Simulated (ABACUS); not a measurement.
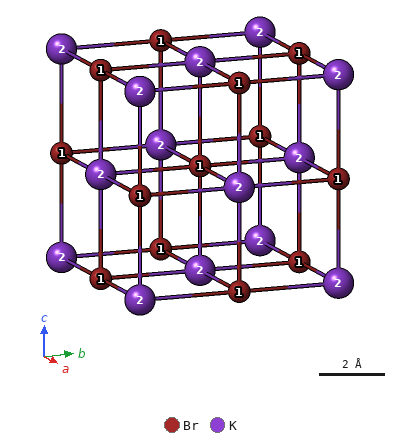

Figure 1. The structure (ball-and-stick view of the cell 4 times as large as that of the calculation, set on its symmetry axes, seen slightly off an axis; atoms are numbered from 1 in the order of the input).

Band-structure run of KBr (part 1 of 2)

- system: KBr (Fm-3m, 2 atoms in the cell)
- method: Kohn-Sham DFT of a periodic cell, PBE, unnamed-code NC PBE, no spin polarisation (ABACUS 3.10.1)

The structure derives from an entry of the Crystallography Open Database.

What the program printed
```
ABACUS v3.10.1

               Atomic-orbital Based Ab-initio Computation at UStc

 ------------------------------------------------------------------------------------

 READING GENERAL INFORMATION
                           global_out_dir = OUT.KBr/
                           global_in_card = INPUT
                               pseudo_dir = ./
                              orbital_dir = ./
                                    DSIZE = 4
                                    GSIZE = 1

 READING UNITCELL INFORMATION
                                    ntype = 2
                  lattice constant (Bohr) = 1.88973
              lattice constant (Angstrom) = 1

 READING ATOM TYPE 1
                               atom label = Br
                      L=0, number of zeta = 1
                      L=1, number of zeta = 1
             number of atom for this type = 1

 READING ATOM TYPE 2
                               atom label = K
                      L=0, number of zeta = 2
                      L=1, number of zeta = 1
             number of atom for this type = 1

                        TOTAL ATOM NUMBER = 2
DIRECT COORDINATES
    atom                   x                   y                   z     mag                  vx                  vy                  vz
taud_Br1            0.5000000000        0.5000000000        0.5000000000  0.0000        0.0000000000        0.0000000000        0.0000000000
taud_K1            0.0000000000        0.0000000000        0.0000000000  0.0000        0.0000000000        0.0000000000        0.0000000000

                          Volume (Bohr^3) = 485.03
                             Volume (A^3) = 71.8739

 Lattice vectors: (Cartesian coordinate: in unit of a_0)
                   +0                +3.3                +3.3
                 +3.3                  +0                +3.3
                 +3.3                +3.3                  +0
 Reciprocal vectors: (Cartesian coordinate: in unit of 2 pi/a_0)
            -0.151515           +0.151515           +0.151515
            +0.151515           -0.151515           +0.151515
            +0.151515           +0.151515           -0.151515
 The esolver type has been set to : ksdft_lcao

                PAO radial cut off (Bohr) = 10

 Read in pseudopotential file is Br.upf
                     pseudopotential type = NC
          exchange-correlation functional = PBE
                 nonlocal core correction = 1
                        valence electrons = 7
                                     lmax = 2
                           number of zeta = 2
                     number of projectors = 6
                           L of projector = 0
                           L of projector = 0
                           L of projector = 1
                           L of projector = 1
                           L of projector = 2
                           L of projector = 2
                PAO radial cut off (Bohr) = 10

 Read in pseudopotential file is K.upf
                     pseudopotential type = NC
          exchange-correlation functional = PBE
                 nonlocal core correction = 1
                        valence electrons = 9
                                     lmax = 2
                           number of zeta = 3
                     number of projectors = 6
                           L of projector = 0
                           L of projector = 0
                           L of projector = 1
                           L of projector = 1
                           L of projector = 2
                           L of projector = 2
     initial pseudo atomic orbital number = 9

 SETUP THE ELECTRONS NUMBER
            electron number of element Br = 7
      total electron number of element Br = 7
             electron number of element K = 9
       total electron number of element K = 9
            AUTOSET number of electrons:  = 16
                           occupied bands = 8
                                   NLOCAL = 9
                                   NBANDS = 9
                                   NBANDS = 9
                                   NLOCAL = 9

%%%%%%%%%%%%%%%%%%%%%%%%%%%%%%%%%%%%%%%%%%%%%%%%%%%%%%%%%%%%%%%%%%%%%%%%%%%%%%%%%%%%%%%%%%%%%%%%%%%%%%%%%%
 Warning: the number of valence electrons in pseudopotential > 1 for K: [Ar] 4s1
 Pseudopotentials with additional electrons can yield (more) accurate outcomes, but may be less efficient.
 If you're confident that your chosen pseudopotential is appropriate, you can safely ignore this warning.
%%%%%%%%%%%%%%%%%%%%%%%%%%%%%%%%%%%%%%%%%%%%%%%%%%%%%%%%%%%%%%%%%%%%%%%%%%%%%%%%%%%%%%%%%%%%%%%%%%%%%%%%%%

 SETUP THE PLANE WAVE BASIS
 energy cutoff for charge/potential (unit:Ry) = 400
            fft grid for charge/potential = [ 60, 60, 60 ]
                        fft grid division = [ 3, 3, 3 ]
        big fft grid for charge/potential = [ 20, 20, 20 ]
                                     nbxx = 2000
                                     nrxx = 54000

 SETUP PLANE WAVES FOR CHARGE/POTENTIAL
                    number of plane waves = 65547
                         number of sticks = 2149

 PARALLEL PW FOR CHARGE/POTENTIAL
     PROC   COLUMNS(POT)             PW
        1            537          16387
        2            537          16387
        3            538          16387
        4            537          16386
 --------------- sum -------------------
        4           2149          65547
                            number of |g| = 525
                                  max |g| = 36.18
                                  min |g| = 0.0688705

----------- Double Check Mixing Parameters Begin ------------
mixing_type: broyden
mixing_beta: 0.7
mixing_gg0: 1
mixing_gg0_min: 0.1
mixing_ndim: 8
----------- Double Check Mixing Parameters End ------------

 LATTICE VECTORS: (CARTESIAN COORDINATE: IN UNIT OF A0)
                   +0                +3.3                +3.3
                 +3.3                  +0                +3.3
                 +3.3                +3.3                  +0
                       right hand lattice = 1
                                   NORM_A = 4.6669
                                   NORM_B = 4.6669
                                   NORM_C = 4.6669
                           ALPHA (DEGREE) = 60
                           BETA  (DEGREE) = 60
                           GAMMA (DEGREE) = 60

 The lattice vectors have been changed (STRU_SIMPLE.cif)

(for optimal symmetric configuration:)
                             BRAVAIS TYPE = 3
                     BRAVAIS LATTICE NAME = 03. Cubic F (face-centered)
                                    ibrav = 3
                                    IBRAV = 3
                                  BRAVAIS = FACE CENTERED CUBIC
                       LATTICE CONSTANT A = 6.6
Original cell was already a primitive cell.
                        ROTATION MATRICES = 48
              PURE POINT GROUP OPERATIONS = 48
                   SPACE GROUP OPERATIONS = 48
                              POINT GROUP = O_h
               POINT GROUP IN SPACE GROUP = O_h

 SETUP K-POINTS
                                    nspin = 1
                   Input type of k points = Monkhorst-Pack(Gamma)
                                   nkstot = 216
                       right hand lattice = 1
(for reciprocal lattice: )
                             BRAVAIS TYPE = 2
                     BRAVAIS LATTICE NAME = 02. Cubic I (body-centered)
                                    ibrav = 2
                       right hand lattice = 1
(for k-lattice: )
                             BRAVAIS TYPE = 2
                     BRAVAIS LATTICE NAME = 02. Cubic I (body-centered)
                                    ibrav = 2
                       right hand lattice = 1
                        ROTATION MATRICES = 48
                               nkstot_ibz = 16
K-POINTS REDUCTION ACCORDING TO SYMMETRY
     IBZ    DIRECT_X    DIRECT_Y    DIRECT_Z  WEIGHT  ibz2bz
       1  0.00000000  0.00000000  0.00000000  0.0046       0
       2  0.16666667  0.16666667  0.16666667  0.0370       1
       3  0.33333333  0.33333333  0.33333333  0.0370       2
       4  0.50000000  0.50000000  0.50000000  0.0185       3
       5  0.16666667  0.16666667  0.00000000  0.0278       7
       6  0.33333333  0.33333333  0.16666667  0.1111       8
       7  0.50000000  0.50000000  0.33333333  0.1111       9
       8  0.50000000  0.33333333  0.33333333  0.1111      10
       9  0.33333333  0.16666667  0.16666667  0.0556      11
      10  0.33333333  0.33333333  0.00000000  0.0278      14
      11  0.50000000  0.50000000  0.16666667  0.1111      15
      12 -0.33333333  0.33333333  0.33333333  0.0556      16
      13  0.50000000  0.50000000  0.00000000  0.0139      21
      14  0.50000000  0.33333333  0.16666667  0.1111      51
      15  0.50000000  0.33333333 -0.33333333  0.1111      52
      16  0.50000000  0.33333333 -0.16666667  0.0556      58

                               nkstot now = 16
[... K-POINTS DIRECT COORDINATES: 16 rows ...]

           k-point number in this process = 16
       minimum distributed K point number = 16
[... stars of the k points ...]

[... K-POINTS CARTESIAN COORDINATES: 16 rows ...]

[... K-POINTS DIRECT COORDINATES: 16 rows ...]

 SETUP PLANE WAVES FOR WAVE FUNCTIONS
     energy cutoff for wavefunc (unit:Ry) = 100
              fft grid for wave functions = [ 60, 60, 60 ]
                    number of plane waves = 9841
                         number of sticks = 595

 PARALLEL PW FOR WAVE FUNCTIONS
     PROC   COLUMNS(POT)             PW
        1            149           2462
        2            148           2458
        3            149           2460
        4            149           2461
 --------------- sum -------------------
        4            595           9841

 SET NONLOCAL PSEUDOPOTENTIAL PROJECTORS
 SET NONLOCAL PSEUDOPOTENTIAL PROJECTORS
 max number of nonlocal projetors among all species is 6

 -------------------------------------------
 SELF-CONSISTENT
 -------------------------------------------

 SETUP SEARCHING RADIUS FOR PROGRAM TO SEARCH ADJACENT ATOMS
                  longest orb rcut (Bohr) = 10
   longest nonlocal projector rcut (Bohr) = 2.08
                     search radius (Bohr) = 24.2
              searching radius is (Bohr)) = 24.2
         searching radius unit is (Bohr)) = 1.89
                         PeriodicBoundary = 1
                        Radius(unit:lat0) = 12.8
                                   glayer = [ 5, 5, 5 ]
                             glayer_minus = [ 4, 4, 4 ]

Find the coordinate range of the input atom(unit:lat0).
                                  min_tau = [ -26.4, -26.4, -26.4 ]
                                  max_tau = [ 29.7, 29.7, 29.7 ]
                                BoxNumber = [ 9, 9, 9 ]

 SETUP EXTENDED REAL SPACE GRID FOR GRID INTEGRATION
                          real space grid = [ 60, 60, 60 ]
                 big cell numbers in grid = [ 20, 20, 20 ]
             meshcell numbers in big cell = [ 3, 3, 3 ]
                        extended fft grid = [ 28, 28, 28 ]
                dimension of extened grid = [ 77, 77, 77 ]
                            UnitCellTotal = 125
              Atom number in sub-FFT-grid = 2
    Local orbitals number in sub-FFT-grid = 9
                                ParaV.nnr = 1747
                                 init_chg = atomic

 LCAO ALGORITHM --------------- ION=   1  ELEC=   1--------------------------------

 Density error is 0.0759155183242
----------------------------------------------------------
     Energy           Rydberg                 eV
----------------------------------------------------------
 E_KohnSham     -95.8885957979       -1304.6312760697
 E_Harris       -95.4720482918       -1298.9638565003
 E_Fermi        0.2408423530         3.2768283201
----------------------------------------------------------

 LCAO ALGORITHM --------------- ION=   1  ELEC=   2--------------------------------

 Density error is 0.0265884886276
----------------------------------------------------------
     Energy           Rydberg                 eV
----------------------------------------------------------
 E_KohnSham     -95.8882154294       -1304.6261008909
 E_Harris       -95.7749557834       -1303.0851243525
 E_Fermi        0.2559986953         3.4830409363
----------------------------------------------------------

 LCAO ALGORITHM --------------- ION=   1  ELEC=   3--------------------------------

 Density error is 0.00433493466932
----------------------------------------------------------
     Energy           Rydberg                 eV
----------------------------------------------------------
 E_KohnSham     -95.8893299206       -1304.6412643218
 E_Harris       -95.9088351575       -1304.9066466852
 E_Fermi        0.2662631214         3.6226956183
----------------------------------------------------------

 LCAO ALGORITHM --------------- ION=   1  ELEC=   4--------------------------------

 Density error is 0.000479355055663
----------------------------------------------------------
     Energy           Rydberg                 eV
----------------------------------------------------------
 E_KohnSham     -95.8893285902       -1304.6412462206
 E_Harris       -95.8902053361       -1304.6531749614
 E_Fermi        0.2667980092         3.6299731403
----------------------------------------------------------

 LCAO ALGORITHM --------------- ION=   1  ELEC=   5--------------------------------

 Density error is 0.000241526030326
----------------------------------------------------------
     Energy           Rydberg                 eV
----------------------------------------------------------
 E_KohnSham     -95.8893291317       -1304.6412535886
 E_Harris       -95.8914238519       -1304.6697537194
 E_Fermi        0.2671814291         3.6351898357
----------------------------------------------------------

 LCAO ALGORITHM --------------- ION=   1  ELEC=   6--------------------------------

 Density error is 9.79599459258e-06
----------------------------------------------------------
     Energy           Rydberg                 eV
----------------------------------------------------------
 E_KohnSham     -95.8893292456       -1304.6412551379
 E_Harris       -95.8894215974       -1304.6425116492
 E_Fermi        0.2669587590         3.6321602532
----------------------------------------------------------

 LCAO ALGORITHM --------------- ION=   1  ELEC=   7--------------------------------

 Density error is 6.05828396989e-07
----------------------------------------------------------
     Energy           Rydberg                 eV
----------------------------------------------------------
 E_KohnSham     -95.8893292457       -1304.6412551398
 E_Harris       -95.8893245911       -1304.6411918102
 E_Fermi        0.2669481370         3.6320157342
----------------------------------------------------------

 LCAO ALGORITHM --------------- ION=   1  ELEC=   8--------------------------------

 Density error is 1.72644922379e-07
----------------------------------------------------------
     Energy           Rydberg                 eV
----------------------------------------------------------
 E_KohnSham     -95.8893292457       -1304.6412551398
 E_Harris       -95.8893307321       -1304.6412753629
 E_Fermi        0.2669483051         3.6320180206
----------------------------------------------------------

 LCAO ALGORITHM --------------- ION=   1  ELEC=   9--------------------------------

 Density error is 4.12518104098e-09
----------------------------------------------------------
     Energy           Rydberg                 eV
----------------------------------------------------------
 E_KohnSham     -95.8893292457       -1304.6412551398
 E_KS(sigma->0) -95.8893292457       -1304.6412551398
 E_Harris       -95.8893292492       -1304.6412551877
 E_band         -9.2839162297        -126.3141604788
 E_one_elec     -29.5288050080       -401.7600032395
 E_Hartree      19.6427692112        267.2535857715
 E_xc           -27.2054183179       -370.1487055974
 E_Ewald        -58.7978751310       -799.9861320743
 E_entropy(-TS) -0.0000000000        -0.0000000000
 E_descf        0.0000000000         0.0000000000
 E_exx          0.0000000000         0.0000000000
 E_Fermi        0.2669481819         3.6320163442
----------------------------------------------------------

 charge density convergence is achieved
 final etot is -1304.6412551 eV
 EFERMI = 3.6320163442 eV

 STATE ENERGY(eV) AND OCCUPATIONS    NSPIN == 1
 1/16 kpoint (Cartesian) = 0.0000 0.0000 0.0000 (2029 pws)
       1       -27.0521     0.00925926
       2       -10.5104     0.00925926
       3       -10.5104     0.00925926
       4       -10.5104     0.00925926
       5       -9.81812     0.00925926
       6        2.22662     0.00925926
       7        2.22662     0.00925926
       8        2.22662     0.00925926
       9        6.00643    2.20135e-23

 2/16 kpoint (Cartesian) = 0.025253 0.025253 0.025253 (2037 pws)
       1       -27.0508      0.0740741
       2       -10.6220      0.0740741
       3       -10.5115      0.0740741
       4       -10.5115      0.0740741
       5       -9.67911      0.0740741
       6        1.79414      0.0740741
       7        2.16453      0.0740741
       8        2.16453      0.0740741
       9        6.75766    5.25596e-29

 3/16 kpoint (Cartesian) = 0.050505 0.050505 0.050505 (2035 pws)
       1       -27.0482      0.0740741
       2       -10.7770      0.0740741
       3       -10.5137      0.0740741
       4       -10.5137      0.0740741
       5       -9.45757      0.0740741
       6        1.11201      0.0740741
       7        2.04181      0.0740741
       8        2.04181      0.0740741
       9        8.55517    1.28149e-44

 4/16 kpoint (Cartesian) = 0.075758 0.075758 0.075758 (2031 pws)
       1       -27.0469      0.0370370
       2       -10.8332      0.0370370
       3       -10.5148      0.0370370
       4       -10.5148      0.0370370
       5       -9.34435      0.0370370
       6       0.756823      0.0370370
       7        1.98118      0.0370370
       8        1.98118      0.0370370
       9        10.6360    5.40123e-63

 5/16 kpoint (Cartesian) = 0.0000 0.0000 0.050505 (2028 pws)
       1       -27.0504      0.0555556
       2       -10.6181      0.0555556
       3       -10.5185      0.0555556
       4       -10.5185      0.0555556
       5       -9.66946      0.0555556
       6        1.71397      0.0555556
       7        2.15525      0.0555556
       8        2.15525      0.0555556
       9        6.93490    1.13834e-30

 6/16 kpoint (Cartesian) = 0.025253 0.025253 0.075758 (2030 pws)
       1       -27.0482       0.222222
       2       -10.7103       0.222222
       3       -10.5237       0.222222
       4       -10.5220       0.222222
       5       -9.53880       0.222222
       6        1.29514       0.222222
       7        2.03200       0.222222
       8        2.06071       0.222222
       9        8.16258    9.88200e-41

[... levels at 10 further k points ...]

 correction force for each atom along direction 1 is -1.96609e-15
 correction force for each atom along direction 2 is 1.12863e-14
 correction force for each atom along direction 3 is -6.20775e-15
------------------------------------------------------------------------------------------
 TOTAL-FORCE (eV/Angstrom)
------------------------------------------------------------------------------------------
                       Br1         0.0000000000         0.0000000000         0.0000000000
                        K1         0.0000000000         0.0000000000         0.0000000000
------------------------------------------------------------------------------------------

----------------------------------------------------------------
 TOTAL-STRESS (KBAR)
----------------------------------------------------------------
        12.1127424322         0.0000000000        -0.0000000000
        -0.0000000000        12.1127424322        -0.0000000000
        -0.0000000000         0.0000000000        12.1127424322
----------------------------------------------------------------
 TOTAL-PRESSURE: 12.112742 KBAR

 --------------------------------------------
 !FINAL_ETOT_IS -1304.6412551398207142 eV
 --------------------------------------------
```
